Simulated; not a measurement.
**ScF3 (Pm-3m):H_i (+1), local modes and isotope shifts**

Which modes are local to H_i in ScF3 (Pm-3m), and how do they shift with mass?

Method: plane-wave PAW DFT, LDA; finite-displacement force constants among the atoms nearest to a defect, the others at rest.

## (1) The structure

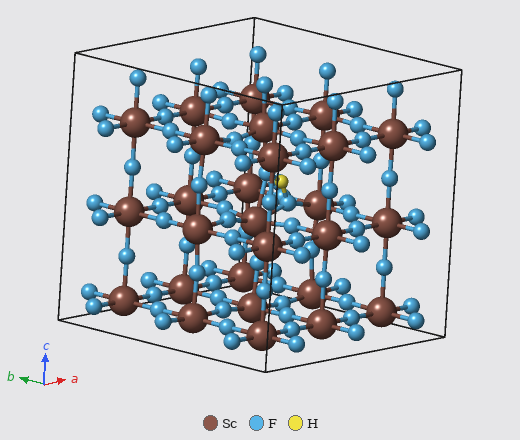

The cell as given, from a free direction (scandium brown, fluorine blue, hydrogen yellow). Some periodic images of atoms are drawn too.

The cell holds 109 atoms: 27 Sc, 81 F and 1 H. Its edges and angles: a = 11.919 Å, b = 11.919 Å, c = 11.919 Å, α = 90.0°, β = 90.0°, γ = 90.0°. It derives from ScF3 (space group Pm-3m). Nearest the centre at fractional (0.334, 0.666, 0.417): F55 at 1.00 Å, Sc65 at 1.18 Å, H109 at 1.45 Å, F62 at 2.01 Å, F20 at 2.18 Å, F32 at 2.18 Å, F26 at 2.21 Å, Sc69 at 3.01 Å. The cell carries charge +1.

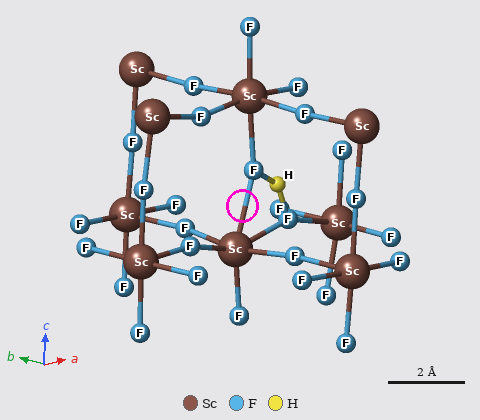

The atoms within 5 Å of the centre. A ring marks the centre wherever it is empty.

The cell's shortest repeat is 11.9 Å.

## (2) Vibrational modes, charge +1

Displacing only the atoms next to the defect is far cheaper than the whole cell and serves for modes that stay there; each atom costs up to six self-consistent solves.

The 6 atoms nearest to the defect's light atom are displaced in turn, the others stay at rest.

Input file phon.qp1/input.yaml:

```yaml
crystal:
  lattice:
    - [8.42821428, 4.86603183, 6.88161697]
    - [-8.42821428, 4.86603183, 6.88161697]
    - [0.0, -9.73206352, 6.88161707]
  atoms:
    - { symbol: Sc, position: [-0.00109750528, -0.00010946026, -0.00040100147] }
    - { symbol: F, position: [0.16524426924, -0.00430891164, 0.33259053156] }
[... 11 atom lines left out ...]
    - { symbol: F, position: [0.16522614648, 0.3370989994, 0.33265744497] }
    - { symbol: F, position: [0.00665901886, 0.66641030297, 0.16801862544] }
[... 3 atom lines left out ...]
    - { symbol: F, position: [-0.01268425063, 0.66640474189, 0.4991488259] }
    - { symbol: F, position: [0.33281664732, 0.50382431524, 0.33317131373] }
[... 3 atom lines left out ...]
    - { symbol: F, position: [0.33370966574, 0.5014128327, 0.66063676287] }
[... 1 atom line left out ...]
    - { symbol: F, position: [0.16187016175, 0.66654263221, 0.34657164024] }
[... 2 atom lines left out ...]
    - { symbol: Sc, position: [-0.00612354846, 0.66644941109, 0.33348922839] }
    - { symbol: F, position: [0.16986018145, 0.66640232312, 0.64372760929] }
[... 1 atom line left out ...]
    - { symbol: F, position: [0.33296876629, 0.82909285385, 0.33358325158] }
    - { symbol: Sc, position: [0.00187175764, 0.66641464262, 0.6659679434] }
[... 2 atom lines left out ...]
    - { symbol: F, position: [0.33373780591, 0.8314124895, 0.66037860948] }
[... 1 atom line left out ...]
    - { symbol: F, position: [0.49748873658, -0.00159656538, 0.3328721011] }
    - { symbol: F, position: [0.33178113984, 0.33728065709, 0.16605091162] }
[... 1 atom line left out ...]
    - { symbol: Sc, position: [0.33130631198, 0.00030619201, 0.33210594392] }
[... 1 atom line left out ...]
    - { symbol: F, position: [0.3323605361, 0.33547443633, 0.49829502597] }
[... 6 atom lines left out ...]
    - { symbol: F, position: [0.49747087915, 0.33454236005, 0.33295655059] }
    - { symbol: F, position: [0.34658049215, 0.6666152983, 0.16268743252] }
[... 1 atom line left out ...]
    - { symbol: Sc, position: [0.33128436966, 0.33261861066, 0.33211066184] }
[... 1 atom line left out ...]
    - { symbol: F, position: [0.36395142913, 0.66605002931, 0.49527531234] }
    - { symbol: F, position: [0.65906989307, 0.50144479533, 0.3343094253] }
[... 2 atom lines left out ...]
    - { symbol: F, position: [0.32029442618, 0.66645226166, 0.83041734138] }
[... 2 atom lines left out ...]
    - { symbol: F, position: [0.49441587154, 0.6664307464, 0.36540893662] }
    - { symbol: F, position: [0.3317761473, 0.99547066559, 0.16604806891] }
[... 1 atom line left out ...]
    - { symbol: Sc, position: [0.31839167484, 0.66648565779, 0.31909444914] }
    - { symbol: F, position: [0.50027826129, 0.66644132242, 0.66774270207] }
    - { symbol: F, position: [0.33237296257, 0.99763710679, 0.49828712542] }
    - { symbol: F, position: [0.65897405613, 0.83144480552, 0.33434545164] }
    - { symbol: Sc, position: [0.33356822724, 0.66641116761, 0.66941171439] }
[... 17 atom lines left out ...]
    - { symbol: F, position: [0.64346431158, 0.66645629377, 0.17046034517] }
[... 3 atom lines left out ...]
    - { symbol: F, position: [0.66706945201, 0.6663472636, 0.50102433706] }
    - { symbol: F, position: [0.99826853025, 0.5008293295, 0.33305500351] }
[... 8 atom lines left out ...]
    - { symbol: Sc, position: [0.66841246953, 0.66645692185, 0.33432669076] }
[... 2 atom lines left out ...]
    - { symbol: F, position: [0.99821314945, 0.83206065953, 0.33304684899] }
[... 4 atom lines left out ...]
    - { symbol: H, position: [0.45005846613, 0.66620211116, 0.45128620789] }
  host:
    repeats: [3, 3, 3]
    atoms:
      - { symbol: Sc, position: [0.0, 0.0, 0.0] }
      - { symbol: F, position: [0.5, 3.51e-06, 0.99999649] }
      - { symbol: F, position: [3.51e-06, 0.99999649, 0.5] }
      - { symbol: F, position: [0.99999649, 0.5, 3.51e-06] }
total_charge: 1
basis:
  ecutwfc: 420
  xc_grid: 2
hamiltonian:
  xc: lda
kpoints:
  mp_grid: { grid: [1, 1, 1] }
scf:
  occupations: { method: fermi_dirac, width: 0.01 }
  max_iter: 100
output: {}
checkpoint:
  read: "../qp1.relax_smeared.run"
  write: "../phon.qp1.run"
  compress: false
  write_wavefunctions: false
  write_every: 100000
phonons:
  supercell: [1, 1, 1]
  displaced_sites: [54, 61, 64, 65, 90, 108]
```

Started as:

```bash
$ dft run input.yaml --threads 4 --pin off --max-ram 7536MiB --backend cpu --events-out ev --progress --plain --runs-dir out
```

Numbers of over 12 decimals in the logs are rounded to 6 here.

The program printed:

```text
[... repeated set-up lines and file paths are left out, and long positions are rounded to six places ...]
Engine: dft, aarch64-unknown-linux-gnu
Pseudopotentials: kind: paw
Pseudopotential: Sc, paw, valence charge 11, recommended cutoff 420 eV (normal), Sc.paw
Pseudopotential: F, paw, valence charge 7, recommended cutoff 420 eV (normal), F.paw
Pseudopotential: H, paw, valence charge 1, recommended cutoff 420 eV (normal), H.paw
Functional definition: SPW92
  exchange = slater_x
  correlation = pw_c
Crystal: 109 atoms, lattice volume = 1693.372 Å³
Basis set: ecut = 420 eV, 33059 PW (Γ), exchange–correlation on 160×160×160 points (8 copies of the dense FFT grid, shifted against one another)
Bands: 541, of which v1, the nominal top of the filled ones, is band 432 counted from 1 (431 counted from 0)
Symmetry: 1 space group operations
k-points: 1
Non-local potential: Sc, projectors of the file, l = 0: 3, l = 1: 2, l = 2: 3, l = 3: 1
Non-local potential: F, projectors of the file, l = 0: 2, l = 1: 2, l = 2: 1
Non-local potential: H, projectors of the file, l = 0: 2, l = 1: 1
PAW form: soft (Blöchl's): semilocal exchange-correlation on the pseudo side does not see the compensation charge
PAW frozen core: Sc, regenerated for the run's functional, and the local potential with it (the file was generated under x = pbe(κ = 0.804, μ = 0.219515), c = pbe(β = 0.066725))
PAW frozen core: F, regenerated for the run's functional, and the local potential with it (the file was generated under x = pbe(κ = 0.804, μ = 0.219515), c = pbe(β = 0.066725))
PAW one-centre angular grid: Sc, 590 points (default); XC on 64 Gauss nodes
PAW one-centre angular grid: F, 110 points (default); XC on 64 Gauss nodes
PAW one-centre angular grid: H, 110 points (default); XC on 64 Gauss nodes
Initial density: read from a saved state, or passed on in memory by an earlier SCF of this step, an earlier step, the calling program or the single point that the run made first
Stability of the state it starts from, as read at its close in the unpolarized treatment: not read negative (Ritz values of 1 − χ₀K, real part plus size of imaginary part, from 1.0 to 1.3, by its mixing steps under no symmetry)
Initial wavefunctions: those read from a saved state, or passed on in memory by an earlier step or the calling program
Functional: x = slater, c = lda
iter 1 solved again at ethr=4.17e-12 eV; its pass at ethr=3.10e-3 eV (dr2=3.61e-8 eV) is discarded
SCF iter   1: F=—  HF=-120918.722724 eV  |F-HF|=—  |Δ(HF+E_count)|=         —  Δρ=1.81e-6  dr2=3.67e-8  ethr=4.17e-12  ⟨swp⟩=4.0  Hψ=1951  notcnv=0
preconditioner: auto → Resta (q_TF=auto, 2.439 Å⁻¹)  ε∞=3.2  [insulator: Δε(μ)=6.209 eV  Ē_g=17.203 eV  σ=0.010 eV  W_gap=1.00  n_scr=436 (ndim 8)  ℏωp=25.7 eV  f_vac=0.282  D(μ)=0.00/eV (n_scr^D=0)  ε∞_Penn≈3.2]
SCF iter   2: F=—  HF=-120918.722724 eV  |F-HF|=—  |Δ(HF+E_count)|=   1.37e-9  Δρ=7.48e-7  dr2=8.99e-9  ethr=4.17e-12  ⟨swp⟩=3.0  Hψ=902  notcnv=0
SCF iter   3: F=—  HF=-120918.722724 eV  |F-HF|=—  |Δ(HF+E_count)|=   1.85e-9  Δρ=3.93e-7  dr2=3.46e-9  ethr=1.04e-12  ⟨swp⟩=2.0  Hψ=811  notcnv=0
SCF iter   4: F=—  HF=-120918.722724 eV  |F-HF|=—  |Δ(HF+E_count)|=   2.04e-9  Δρ=1.20e-7  dr2=1.87e-10  ethr=1.00e-12  ⟨swp⟩=2.0  Hψ=673  notcnv=0
SCF iter   5: F=—  HF=-120918.722724 eV  |F-HF|=—  |Δ(HF+E_count)|=  1.31e-10  Δρ=8.35e-8  dr2=7.44e-11  ethr=1.00e-12  ⟨swp⟩=5.0  Hψ=1801  notcnv=0
SCF iter   6: F=-120918.722724 eV  HF=-120918.722724 eV  |F-HF|=2.91e-11  |Δ(HF+E_count)|=  8.73e-11  Δρ=1.19e-8  dr2=2.88e-12  ethr=1.00e-12  ⟨swp⟩=4.0  Hψ=1578  notcnv=0
SCF 1 converged in 6 iterations: F = -120918.722724 eV  dr2 = 2.88e-12
[...]
SCF 2 converged in 10 iterations: F = -120918.722648 eV  dr2 = 5.40e-13
[...]
SCF 3 converged in 4 iterations: F = -120918.722657 eV  dr2 = 1.76e-12
[...]
SCF 9 converged in 4 iterations: F = -120918.722695 eV  dr2 = 1.02e-12
[...]
SCF 10 converged in 9 iterations: F = -120918.722675 eV  dr2 = 3.46e-12
[...]
SCF 11 converged in 4 iterations: F = -120918.722661 eV  dr2 = 2.17e-12
[...]
SCF 12 converged in 8 iterations: F = -120918.722717 eV  dr2 = 3.73e-12
[...]
SCF 13 converged in 4 iterations: F = -120918.722691 eV  dr2 = 1.30e-12
[...]
SCF 14 converged in 9 iterations: F = -120918.722711 eV  dr2 = 1.90e-12
[...]
SCF 33 converged in 4 iterations: F = -120918.722718 eV  dr2 = 4.66e-13
[...]
SCF 34 converged in 9 iterations: F = -120918.722685 eV  dr2 = 1.99e-12
[...]
SCF 35 converged in 4 iterations: F = -120918.722687 eV  dr2 = 2.73e-12
[...]
SCF 36 converged in 9 iterations: F = -120918.722706 eV  dr2 = 2.17e-12
[...]
SCF 37 converged in 4 iterations: F = -120918.722696 eV  dr2 = 1.22e-12
SCF converged after 6 iterations
Free energy (F): -120918.722724 eV
Harris-Foulkes:  -120918.722724 eV  (|F-HF|=2.91e-11)
Internal energy: -120918.722724 eV  (E = F + TS)
E sigma→0 (E₀):  -120918.722724 eV
Fermi energy:    2.713722 eV
--- Per-component energies (eV) ---
  E_band       = -10523.679380
  E_kinetic    = 23720.536142
  E_local      = -90284.395414  (includes V_loc(G=0)·N_el)
  E_nonlocal   = 8307.139663
  E_hartree    = 33964.021476
  E_xc         = -9126.562090
  E_vxc        = -11681.698477  (∫ρ·V_xc dr)
  E_paw        = -39713.933153  (= ΣΔE_a)
  E_vpaw       = -8513.467933  (= ΣTr[D̂ρ^β])
  E_aug_tail   = 0.163689  (compensation charges beyond the density's cutoff)
  E_ewald      = -47803.099339
  E_core_change = 17.406304  (= ΣΔE_core)
  E_smearing   = -0.000000  (= −TS)
  E_closure    = -0.000000  (closes the sum)
  E_deformation_potential = 10.950505  (in the stress; not in F)
  Σ components = -120918.722724   (vs F -120918.722724, Δ=0.00e0)
--- Forces (eV/Å), atoms counted from 1 ---
  atom   1  Sc    -0.00028363     0.00029312    -0.00014973
  atom   2  F      0.00061510    -0.00043353    -0.00023041
  [... 17 atoms left out ...]
  atom  20  F     -0.00061499    -0.00180611     0.00146131
  [... 5 atoms left out ...]
  atom  26  F      0.00245319     0.00054873     0.00211819
  [... 3 atoms left out ...]
  atom  30  F     -0.00349061    -0.00313669    -0.00120597
  [... 1 atom left out ...]
  atom  32  F     -0.00032300    -0.00178346    -0.00091357
  [... 18 atoms left out ...]
  atom  51  F      0.00050303     0.00101231     0.00037692
  [... 3 atoms left out ...]
  atom  55  F      0.00224514     0.00272399     0.00534159
  [... 6 atoms left out ...]
  atom  62  F     -0.00107922     0.00016214    -0.00364218
  [... 2 atoms left out ...]
  atom  65  Sc    -0.00188484     0.00268542    -0.00473944
  [... 3 atoms left out ...]
  atom  69  Sc    -0.00338340    -0.00111428    -0.00153313
  [... 39 atoms left out ...]
  atom 109  H      0.00198607    -0.00154476     0.00300882
  max |Σ_I F_I| component: 1.54e-7 eV/Å
--- Band table (eV) ---
  k-point 0: bands = ["-46.3366", "-45.8541", "-45.8502", "-45.6570", [... 533 left out ...] "8.5620", "8.6062", "8.6111", "8.8433"]
--- Phonons: 36 displaced members + reference (amplitude 0.0025 Å, Σ member SCF iterations 231) ---
  symmetry images taken by strict's conditions (phonons.symmetry_images: auto; settled by no image being taken that strict refuses)
  force constants formed among 6 of 109 sites (F 54, F 61, Sc 64, F 65, F 90, H 108); the other 103 at rest. The modes move the named sites alone.
  the frequencies, the zero-point energy and the sums are of the block with the acoustic sum rule laid on its rows. Row sums over every site: 1.5e-4 eV/Å² at the most
  transpose residual: 1.7e-4 eV/Å²
  largest component of a force at the reference: 5.3e-3 eV/Å on a named site, 4.2e-3 eV/Å on a site at rest
  frequencies among the named sites at Γ of the cell (cm⁻¹): 100.12 124.95 137.91 165.39 175.78 177.32 179.61 257.26 356.66 357.70 367.49 391.85 477.36 521.16 673.15 961.71 1392.34 1595.25
  unstable modes among the named sites: 0
  frequencies as built, with no sum rule (cm⁻¹): 100.12 124.95 137.91 165.39 175.78 177.32 179.61 257.26 356.66 357.70 367.49 391.85 477.36 521.16 673.15 961.70 1392.34 1595.24
  zero-point energy: 0.521540 eV/cell   skipped modes (ω ≤ 0): 0
  not written: the harmonic force-constant file, the file of eigenvectors (these modes' are written with the force constants), the density of states and the dispersion, which are of every site
```

Wall time 14 min (4 threads of Arm Neoverse V1, shared host); peak memory 2.6 GiB; 55 min of CPU time.

Frequencies (cm⁻¹): 100, 125, 138, 165, 176, 177, 180, 257, 357, 358, 367, 392, 477, 521, 673, 962, 1392, 1595.

The highest modes, neighbours within 0.3 cm⁻¹ together, with the atoms that hold the largest share of the mass-weighted motion:

```
mode (cm⁻¹)  modes     mostly on  share
       1595      1          H109   0.97
       1392      1          H109   0.96
        962      1          H109   0.95
        673      1     2 F atoms   0.99
        521      1     2 F atoms   0.99
        477      1     2 F atoms   0.96
        392      1          Sc65   0.66
        367      1          Sc65   1.00
        358      1  Sc65 and 2 F   0.96
        357      1          Sc65   0.61
        257      1     2 F atoms   0.59
        180      1     4 F atoms   0.99
```

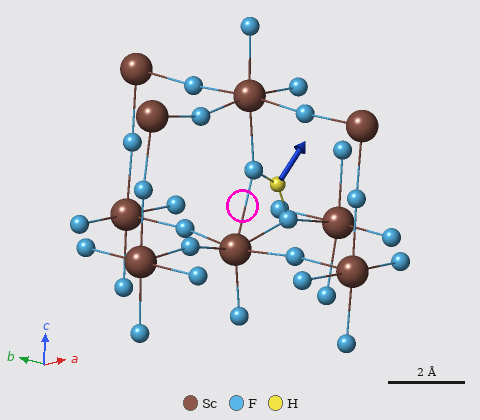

Displacements in the mode at 1595 cm⁻¹; arrows are exaggerated. A ring marks the centre wherever it is empty.

The same force constants with one atom's mass changed (harmonic; one of equivalent atoms and modes; a selection: the three modes with most weight on each atom were tried, and rows pass where the shift fits the atom's share). 0.113 u is the muon, whose zero-point motion makes the harmonic value poor.

```
atom  mass (u)  new mass (u)  mode (cm⁻¹)  with the new mass (cm⁻¹)  old over new
H109     1.008         0.113         1595                      4687         0.340
H109     1.008         0.113         1392                      4086         0.341
H109     1.008         0.113          962                      2808         0.342
H109     1.008         2.014         1595                      1150         1.387
H109     1.008         2.014         1392                      1004         1.387
H109     1.008         2.014          962                       696         1.381
H109     1.008         3.016         1595                       961         1.660
H109     1.008         3.016         1392                       837         1.663
H109     1.008         3.016          962                       583         1.650
```

## (3) Outcome

```
atoms displaced      : 6
highest modes        : 1595, 1392, 962, 673 cm⁻¹
highest mode lies on : H109, share 0.97
```

The highest mode among the displaced atoms lies at 1595 cm⁻¹, with a share of 0.97 on H109. More than 3 % above the host's highest zone-centre mode (690 cm⁻¹, from a linear-response run of the host's unit cell, which may be at another functional or a lower cutoff, so it is good to some per cent) lie 1595 cm⁻¹ (H109), 1392 cm⁻¹ (H109), 962 cm⁻¹ (H109). A mode above the host's spectrum can't spread into the crystal, and holding atoms can only lower the highest mode, so that one is local unless the host has higher modes off the zone centre. In the relaxed cell the nearest neighbours of H109 are F62 at 1.15 Å, F55 at 1.15 Å and Sc65 at 2.22 Å. Deuterium moves the 1595 cm⁻¹ mode to 1150 cm⁻¹, a ratio of 1.387 against √2 = 1.414 for a hydrogen on a fixed wall. These values are harmonic: anharmonicity lowers a free stretch of hydrogen by some per cent, and for hydrogen in a short hydrogen bond or a bridge it is much larger. Limits: harmonic modes at zero temperature, the far atoms held, one cell of 109 atoms sampled at the zone centre, and LDA's own bond lengths, which move frequencies by a few per cent.

[Logs are printed without paths, hosts, clocks, repeated set-up lines and the standing remarks that a program may print on its own settings, such as how far it seeks lower states.]

[Hosts, paths, dates, database ids (printed as entryN), source tags and the programs' standing remarks are cut or masked in the printed files.]

[For some hosts the program warned that the k-mesh of the response run may be too coarse for force constants and the static dielectric constant; such warnings are not shown here.]
